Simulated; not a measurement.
Molecular dynamics, with input and output: CH₄Cl₂OSi₂

CH₄Cl₂OSi₂, SMILES [SiH3][SiH]1OC1(Cl)Cl, computed with RKS BLYP/def2-SVP.

The geometry comes from this level: PBE0-D4/def2-TZVP.

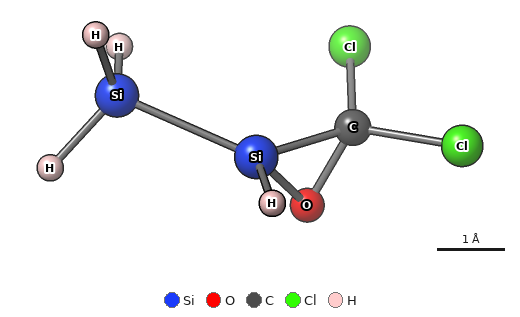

Figure 1. The input geometry (ball-and-stick view, seen at a tilt). Bond lengths as drawn: C–Cl 1.76 Å, C–O 1.40 Å, C–Si 1.83 Å, H–Si 1.48 to 1.49 Å, O–Si 1.70 Å and Si–Si 2.33 Å.

The input
```yaml
crystal:
  periodic: [false, false, false]
  atoms:
    - {symbol: Si, position_ang: [-0.454836, -1.413106, 1.163632]}
    - {symbol: Si, position_ang: [0.778516, -0.013179, -0.235593]}
    - {symbol: O, position_ang: [0.101715, 0.316163, -1.762217]}
    - {symbol: C, position_ang: [0.049591, 1.480024, -0.990456]}
    - {symbol: Cl, position_ang: [1.025634, 2.794918, -1.632002]}
    - {symbol: Cl, position_ang: [-1.589723, 2.025446, -0.647670]}
    - {symbol: H, position_ang: [-1.882686, -1.025437, 1.093343]}
    - {symbol: H, position_ang: [-0.269757, -2.819393, 0.720767]}
    - {symbol: H, position_ang: [0.069482, -1.259045, 2.545245]}
    - {symbol: H, position_ang: [2.255263, -0.137590, -0.252148]}
basis:
  gaussian: {orbitals: def2-SVP}
hamiltonian: {xc: {name: BLYP}}
md: {timestep: 0.5 fs, n_steps: 20, ensemble: nve, temperature: 1000, initial_velocities: maxwell_boltzmann, seed: 202}
```

Command:
```bash
dft run in.yaml --threads 4 --pin off --events-out ev --progress --plain --max-ram 10444MiB
```

Log
```
Functional definition: BLYP
  name "BLYP"
  cite "Becke, Phys. Rev. A 38, 3098 (1988) doi:10.1103/PhysRevA.38.3098"
  cite "Lee, Yang & Parr, Phys. Rev. B 37, 785 (1988) doi:10.1103/PhysRevB.37.785"
  parameter beta = 0.0042
  parameter a = 0.04918
  parameter b = 0.132
  parameter c = 0.2533
  parameter d = 0.349
  exchange = b88_x(beta = beta)
  correlation = lyp_c(a = a, b = b, c = c, d = d)
1315 factors; their error is unknown
mean field evaluation 1: about -43925.7695 eV, gradient 5.5e1 eV
mean field evaluation 2: about -43859.7519 eV, gradient 1.7e2 eV
mean field evaluation 4: about -43931.7367 eV, gradient 1.4e1 eV
mean field evaluation 8: about -43932.1674 eV, gradient 2.7e-1 eV
mean field evaluation 16: about -43932.0653 eV, gradient 9.9e-5 eV
mean field -43932.06529649 eV, -1614.4736214226 hartree, gradient 2.3e-5 eV, S^2 0.000000; 0 other end points of the search recorded, 0 dependent functions left out
the calculation of the forces begins
reference -43932.06567621 eV, -1614.4736353772 hartree; 40, 40 occupied and 80, 80 virtual orbitals, 1315 factors
md step     0: t =     0.00 fs  T =  1000.0 K  F+E_penalty+E_count = -43932.06529649 eV  E_kin = 1.034080 eV  conserved = -43931.03121650 eV  (28 SCF iters)
these checks for a lower state are left out or cut short: starts, cluster_reference, orbital_swaps, neighbouring_geometries, increment
1315 factors; their error is unknown
mean field -43932.06573188 eV, -1614.4736374230 hartree, gradient 2.2e-5 eV, S^2 0.000000; 0 other end points of the search recorded, 0 dependent functions left out
[... from here on the field's lines of each further geometry are left out, up to the last ...]
md step     1: t =     0.50 fs  T =  1000.4 K  F+E_penalty+E_count = -43932.06573188 eV  E_kin = 1.034454 eV  conserved = -43931.03127738 eV  (30 SCF iters)
md step     2: t =     1.00 fs  T =   989.5 K  F+E_penalty+E_count = -43932.05449415 eV  E_kin = 1.023216 eV  conserved = -43931.03127833 eV  (31 SCF iters)
md step     3: t =     1.50 fs  T =   967.4 K  F+E_penalty+E_count = -43932.03161522 eV  E_kin = 1.000393 eV  conserved = -43931.03122183 eV  (31 SCF iters)
md step     4: t =     2.00 fs  T =   935.0 K  F+E_penalty+E_count = -43931.99803244 eV  E_kin = 0.966914 eV  conserved = -43931.03111838 eV  (31 SCF iters)
md step     5: t =     2.50 fs  T =   894.0 K  F+E_penalty+E_count = -43931.95543729 eV  E_kin = 0.924457 eV  conserved = -43931.03098004 eV  (31 SCF iters)
md step     6: t =     3.00 fs  T =   846.4 K  F+E_penalty+E_count = -43931.90607153 eV  E_kin = 0.875250 eV  conserved = -43931.03082177 eV  (32 SCF iters)
md step     7: t =     3.50 fs  T =   794.7 K  F+E_penalty+E_count = -43931.85249236 eV  E_kin = 0.821834 eV  conserved = -43931.03065874 eV  (32 SCF iters)
md step     8: t =     4.00 fs  T =   741.6 K  F+E_penalty+E_count = -43931.79733673 eV  E_kin = 0.766834 eV  conserved = -43931.03050311 eV  (32 SCF iters)
md step     9: t =     4.50 fs  T =   689.3 K  F+E_penalty+E_count = -43931.74310875 eV  E_kin = 0.712742 eV  conserved = -43931.03036724 eV  (32 SCF iters)
md step    10: t =     5.00 fs  T =   639.9 K  F+E_penalty+E_count = -43931.69198967 eV  E_kin = 0.661729 eV  conserved = -43931.03026084 eV  (32 SCF iters)
md step    11: t =     5.50 fs  T =   595.2 K  F+E_penalty+E_count = -43931.64568660 eV  E_kin = 0.615496 eV  conserved = -43931.03019016 eV  (32 SCF iters)
md step    12: t =     6.00 fs  T =   556.2 K  F+E_penalty+E_count = -43931.60532656 eV  E_kin = 0.575167 eV  conserved = -43931.03015954 eV  (32 SCF iters)
md step    13: t =     6.50 fs  T =   523.4 K  F+E_penalty+E_count = -43931.57139595 eV  E_kin = 0.541227 eV  conserved = -43931.03016891 eV  (32 SCF iters)
md step    14: t =     7.00 fs  T =   496.6 K  F+E_penalty+E_count = -43931.54373991 eV  E_kin = 0.513526 eV  conserved = -43931.03021430 eV  (32 SCF iters)
md step    15: t =     7.50 fs  T =   475.1 K  F+E_penalty+E_count = -43931.52162788 eV  E_kin = 0.491338 eV  conserved = -43931.03028955 eV  (32 SCF iters)
md step    16: t =     8.00 fs  T =   457.9 K  F+E_penalty+E_count = -43931.50388478 eV  E_kin = 0.473504 eV  conserved = -43931.03038128 eV  (32 SCF iters)
md step    17: t =     8.50 fs  T =   443.5 K  F+E_penalty+E_count = -43931.48910560 eV  E_kin = 0.458633 eV  conserved = -43931.03047266 eV  (31 SCF iters)
md step    18: t =     9.00 fs  T =   430.7 K  F+E_penalty+E_count = -43931.47593035 eV  E_kin = 0.445389 eV  conserved = -43931.03054090 eV  (32 SCF iters)
md step    19: t =     9.50 fs  T =   418.5 K  F+E_penalty+E_count = -43931.46337134 eV  E_kin = 0.432804 eV  conserved = -43931.03056735 eV  (32 SCF iters)
the calculation of the forces begins
reference -43931.45150801 eV, -1614.4510651121 hartree; 40, 40 occupied and 80, 80 virtual orbitals, 1315 factors
1315 factors; their error is unknown
mean field evaluation 192: about -43931.5533 eV, gradient 3.0e-2 eV
mean field -43931.45111903 eV, -1614.4510508175 hartree, gradient 2.1e-5 eV, S^2 0.000000; 1 other end points of the search recorded, 0 dependent functions left out
the calculation of the forces begins
reference -43931.45150801 eV, -1614.4510651121 hartree; 40, 40 occupied and 80, 80 virtual orbitals, 1315 factors
md step    20: t =    10.00 fs  T =   406.7 K  F+E_penalty+E_count = -43931.45111903 eV  E_kin = 0.420582 eV  conserved = -43931.03053702 eV  (30 SCF iters)
```

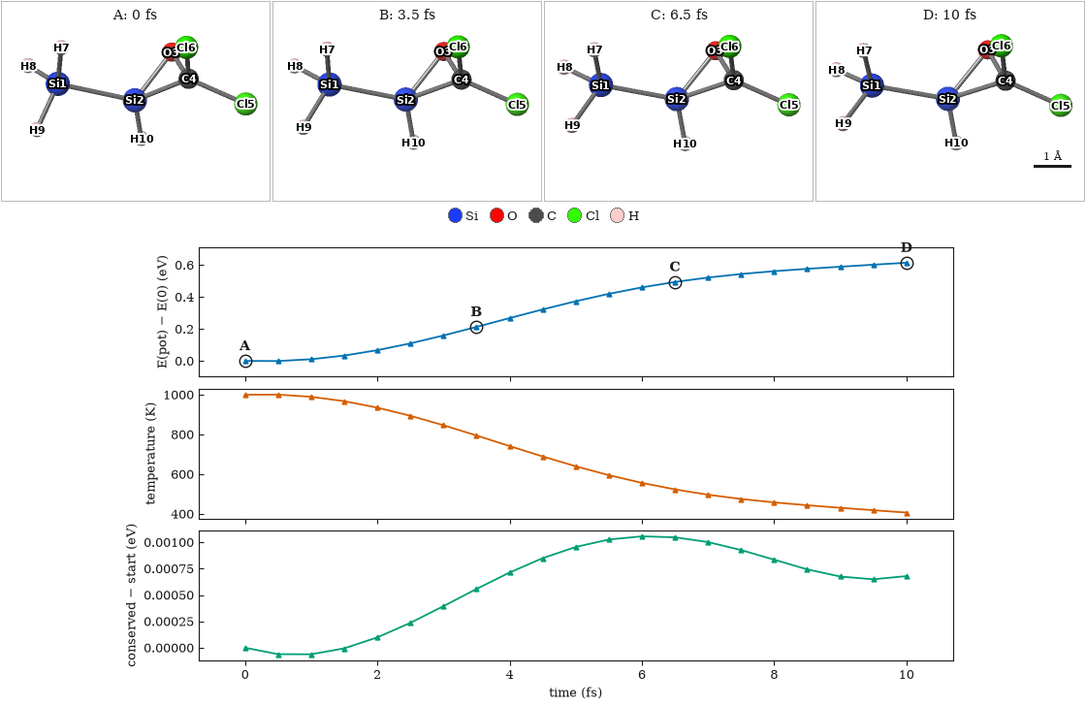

Figure 2. Frames of the molecular dynamics (ball-and-stick, seen at a tilt) above the curves, on which the letters mark them. The trajectory kept here has 21 frames over 10 fs. The temperature starts at 1000 K, ranges from 407 to 1000 K and averages 495 K over the second half. The potential energy ends 0.614 eV above its first value. The conserved quantity stays within 0.0011 eV. After an unweighted best fit of the last frame on the first, the root-mean-square displacement is 0.17 Å, and H7 has moved furthest (0.29 Å).

```
Total energy: -43931.45150801 eV, -1614.4510651121 hartree
Atom 0 at    -0.399258    -1.422271     1.183934 Å, force    -1.636727    -0.821209     1.548196 eV/Å
Atom 1 at     0.760539    -0.071519    -0.250833 Å, force    -0.232459     1.629428    -0.155444 eV/Å
Atom 2 at    -0.008478     0.391057    -1.757148 Å, force     1.212109    -0.897282    -0.385920 eV/Å
Atom 3 at     0.068598     1.575998    -0.967428 Å, force    -0.725238    -2.283142     0.619359 eV/Å
Atom 4 at     1.072953     2.802978    -1.626727 Å, force     0.805833     1.220046    -0.489103 eV/Å
Atom 5 at    -1.614365     2.012171    -0.689822 Å, force    -0.998849     1.074106     0.577209 eV/Å
Atom 6 at    -1.899090    -1.260462     1.350709 Å, force     0.120999     0.333356    -0.785638 eV/Å
Atom 7 at    -0.267637    -2.876198     0.945995 Å, force     0.313445    -0.384642    -0.461017 eV/Å
Atom 8 at    -0.213480    -1.382045     2.686024 Å, force     0.854562     0.433624    -0.155134 eV/Å
Atom 9 at     2.229875     0.009175    -0.074506 Å, force     0.286323    -0.304286    -0.312509 eV/Å
Dipole moment:     0.314775    -0.276703     0.264623 e Å
```

Trajectory as extended XYZ (Å, eV, eV/Å), 10 of the 21 frames kept, from step=0 to step=20
```
10
Properties=species:S:1:pos:R:3:forces:R:3 step=0 time_fs=0.0 energy=-43932.06530 temperature=1000.0
Si   -0.4548   -1.4131    1.1636    0.0620  -0.0163  -0.0342
Si    0.7785   -0.0132   -0.2356    0.6880  -0.6660   1.2914
O     0.1017    0.3162   -1.7622   -0.4425  -0.3617  -1.4260
C     0.0496    1.4800   -0.9905   -0.0090   0.1487   0.0537
Cl    1.0256    2.7949   -1.6320    0.6712   0.8247  -0.3724
Cl   -1.5897    2.0254   -0.6477   -1.0662   0.3348   0.2697
H    -1.8827   -1.0254    1.0933   -0.2537   0.0566  -0.0037
H    -0.2698   -2.8194    0.7208   -0.0007  -0.2683  -0.0460
H     0.0695   -1.2590    2.5452    0.0705   0.0088   0.2588
H     2.2553   -0.1376   -0.2521    0.2803  -0.0614   0.0087
10
Properties=species:S:1:pos:R:3:forces:R:3 step=2 time_fs=1.0 energy=-43932.05449 temperature=989.5
Si   -0.4482   -1.4119    1.1641   -0.0785  -0.5812   0.2288
Si    0.7751   -0.0197   -0.2384    0.8869  -0.3505   1.1894
O     0.0902    0.3254   -1.7583   -0.2920  -0.4731  -1.4597
C     0.0527    1.4934   -0.9903   -0.0845  -0.1951   0.2683
Cl    1.0293    2.7943   -1.6308    0.7357   0.9377  -0.4269
Cl   -1.5908    2.0233   -0.6524   -1.0904   0.4265   0.3002
H    -1.8892   -1.0546    1.1368   -0.1938   0.0803  -0.1227
H    -0.2706   -2.8563    0.7429   -0.0212   0.2040   0.0346
H     0.0258   -1.2780    2.5787    0.1386   0.0427   0.0235
H     2.2696   -0.1147   -0.2274   -0.0008  -0.0913  -0.0355
10
Properties=species:S:1:pos:R:3:forces:R:3 step=4 time_fs=2.0 energy=-43931.99803 temperature=935.0
Si   -0.4415   -1.4110    1.1646   -0.2933  -1.0683   0.5602
Si    0.7720   -0.0263   -0.2407    1.0702  -0.0303   1.0646
O     0.0786    0.3344   -1.7553   -0.1298  -0.5686  -1.4444
C     0.0557    1.5066   -0.9899   -0.1713  -0.5464   0.4535
Cl    1.0332    2.7939   -1.6298    0.7988   1.0471  -0.4792
Cl   -1.5923    2.0213   -0.6570   -1.1069   0.5172   0.3312
H    -1.8975   -1.0830    1.1791   -0.0762   0.0946  -0.2426
H    -0.2716   -2.8912    0.7653   -0.0268   0.6043   0.0801
H    -0.0165   -1.2965    2.6123    0.2079   0.0783  -0.2382
H     2.2839   -0.0927   -0.2031   -0.2727  -0.1279  -0.0853
10
Properties=species:S:1:pos:R:3:forces:R:3 step=7 time_fs=3.5 energy=-43931.85249 temperature=794.7
Si   -0.4317   -1.4102    1.1658   -0.7080  -1.5973   1.0860
Si    0.7681   -0.0362   -0.2436    1.2326   0.4375   0.8468
O     0.0610    0.3473   -1.7523    0.1298  -0.6817  -1.3412
C     0.0599    1.5255   -0.9886   -0.3155  -1.0616   0.6664
Cl    1.0394    2.7939   -1.6284    0.8832   1.1941  -0.5475
Cl   -1.5949    2.0186   -0.6637   -1.1173   0.6493   0.3785
H    -1.9109   -1.1239    1.2379    0.1482   0.1149  -0.4196
H    -0.2736   -2.9320    0.8003   -0.0069   0.9960   0.0798
H    -0.0760   -1.3228    2.6577    0.3297   0.1403  -0.5847
H     2.2998   -0.0620   -0.1682   -0.5757  -0.1914  -0.1645
10
Properties=species:S:1:pos:R:3:forces:R:3 step=9 time_fs=4.5 energy=-43931.74311 temperature=689.3
Si   -0.4255   -1.4104    1.1671   -0.9950  -1.8086   1.3933
Si    0.7660   -0.0426   -0.2451    1.2363   0.7250   0.6884
O     0.0494    0.3553   -1.7514    0.3092  -0.7387  -1.2296
C     0.0624    1.5371   -0.9871   -0.4138  -1.3796   0.7615
Cl    1.0439    2.7943   -1.6277    0.9266   1.2730  -0.5820
Cl   -1.5971    2.0170   -0.6681   -1.1155   0.7329   0.4104
H    -1.9184   -1.1498    1.2722    0.2846   0.1356  -0.5296
H    -0.2750   -2.9478    0.8247    0.0216   1.1071   0.0418
H    -0.1119   -1.3388    2.6815    0.4223   0.1869  -0.7398
H     2.3040   -0.0438   -0.1468   -0.6763  -0.2335  -0.2145
10
Properties=species:S:1:pos:R:3:forces:R:3 step=11 time_fs=5.5 energy=-43931.64569 temperature=595.2
Si   -0.4196   -1.4112    1.1688   -1.2518  -1.9048   1.6308
Si    0.7644   -0.0488   -0.2464    1.1477   0.9821   0.5252
O     0.0379    0.3629   -1.7512    0.4896  -0.7833  -1.0934
C     0.0646    1.5476   -0.9850   -0.5068  -1.6633   0.8181
Cl    1.0486    2.7951   -1.6272    0.9546   1.3301  -0.6039
Cl   -1.5996    2.0155   -0.6723   -1.1072   0.8114   0.4424
H    -1.9232   -1.1744    1.3016    0.3816   0.1641  -0.6264
H    -0.2762   -2.9531    0.8494    0.0595   1.0984  -0.0193
H    -0.1438   -1.3529    2.6982    0.5187   0.2357  -0.8155
H     2.3017   -0.0279   -0.1275   -0.6857  -0.2704  -0.2580
10
Properties=species:S:1:pos:R:3:forces:R:3 step=13 time_fs=6.5 energy=-43931.57140 temperature=523.4
Si   -0.4142   -1.4126    1.1711   -1.4556  -1.8797   1.7810
Si    0.7631   -0.0546   -0.2475    0.9667   1.2014   0.3619
O     0.0268    0.3701   -1.7517    0.6673  -0.8182  -0.9411
C     0.0664    1.5568   -0.9822   -0.5887  -1.9021   0.8363
Cl    1.0536    2.7962   -1.6268    0.9630   1.3605  -0.6105
Cl   -1.6024    2.0143   -0.6764   -1.0929   0.8839   0.4740
H    -1.9243   -1.1974    1.3249    0.4246   0.1995  -0.7045
H    -0.2768   -2.9479    0.8739    0.1052   0.9685  -0.0992
H    -0.1706   -1.3648    2.7072    0.6127   0.2848  -0.8061
H     2.2930   -0.0145   -0.1106   -0.6024  -0.2985  -0.2918
10
Properties=species:S:1:pos:R:3:forces:R:3 step=16 time_fs=8.0 energy=-43931.50388 temperature=457.9
Si   -0.4069   -1.4160    1.1757   -1.6361  -1.5978   1.8247
Si    0.7618   -0.0626   -0.2490    0.5352   1.4502   0.1252
O     0.0108    0.3798   -1.7534    0.9203  -0.8577  -0.6994
C     0.0682    1.5676   -0.9768   -0.6794  -2.1576   0.7939
Cl    1.0615    2.7986   -1.6265    0.9324   1.3484  -0.5869
Cl   -1.6071    2.0130   -0.6824   -1.0610   0.9787   0.5202
H    -1.9185   -1.2282    1.3471    0.3760   0.2592  -0.7781
H    -0.2757   -2.9237    0.9086    0.1870   0.5407  -0.2464
H    -0.1997   -1.3774    2.7065    0.7382   0.3550  -0.6339
H     2.2696    0.0002   -0.0906   -0.3126  -0.3189  -0.3193
10
Properties=species:S:1:pos:R:3:forces:R:3 step=18 time_fs=9.0 energy=-43931.47593 temperature=430.7
Si   -0.4028   -1.4189    1.1795   -1.6691  -1.2519   1.7312
Si    0.7611   -0.0673   -0.2499    0.1645   1.5607  -0.0220
O     0.0008    0.3857   -1.7551    1.0743  -0.8786  -0.5392
C     0.0687    1.5727   -0.9724   -0.7135  -2.2520   0.7221
Cl    1.0671    2.8006   -1.6266    0.8811   1.2998  -0.5474
Cl   -1.6106    2.0124   -0.6862   -1.0327   1.0312   0.5495
H    -1.9101   -1.2458    1.3527    0.2714   0.2986  -0.7949
H    -0.2729   -2.9005    0.9290    0.2490   0.1119  -0.3551
H    -0.2105   -1.3816    2.6983    0.8052   0.3972  -0.4231
H     2.2499    0.0062   -0.0810   -0.0302  -0.3168  -0.3212
10
Properties=species:S:1:pos:R:3:forces:R:3 step=20 time_fs=10.0 energy=-43931.45112 temperature=406.7
Si   -0.3993   -1.4223    1.1839   -1.6367  -0.8212   1.5482
Si    0.7605   -0.0715   -0.2508   -0.2325   1.6294  -0.1554
O    -0.0085    0.3911   -1.7571    1.2121  -0.8973  -0.3859
C     0.0686    1.5760   -0.9674   -0.7252  -2.2831   0.6194
Cl    1.0730    2.8030   -1.6267    0.8058   1.2200  -0.4891
Cl   -1.6144    2.0122   -0.6898   -0.9988   1.0741   0.5772
H    -1.8991   -1.2605    1.3507    0.1210   0.3334  -0.7856
H    -0.2676   -2.8762    0.9460    0.3134  -0.3846  -0.4610
H    -0.2135   -1.3820    2.6860    0.8546   0.4336  -0.1551
H     2.2299    0.0092   -0.0745    0.2863  -0.3043  -0.3125
```

Summary

```tsv
quantity	value
outcome	finished
mean temperature over the second half	495 K
trajectory	20 steps, 10 fs
ensemble	nve
temperature in the input	1000 K
time step	0.5 fs
potential energy (last step)	−43931.4515 eV
SCF solution under orbital rotations (last step)	stable
largest force (length of the vector) (last step)	2.474 eV/Å
dipole moment (last step)	2.38 D
hardware	4 threads of Intel Xeon, 15 GiB of memory available, shared host
wall time	19 s (CPU time 69 s)
peak memory	0.19 GiB
```

Remarks

So short a trajectory is not equilibrated.
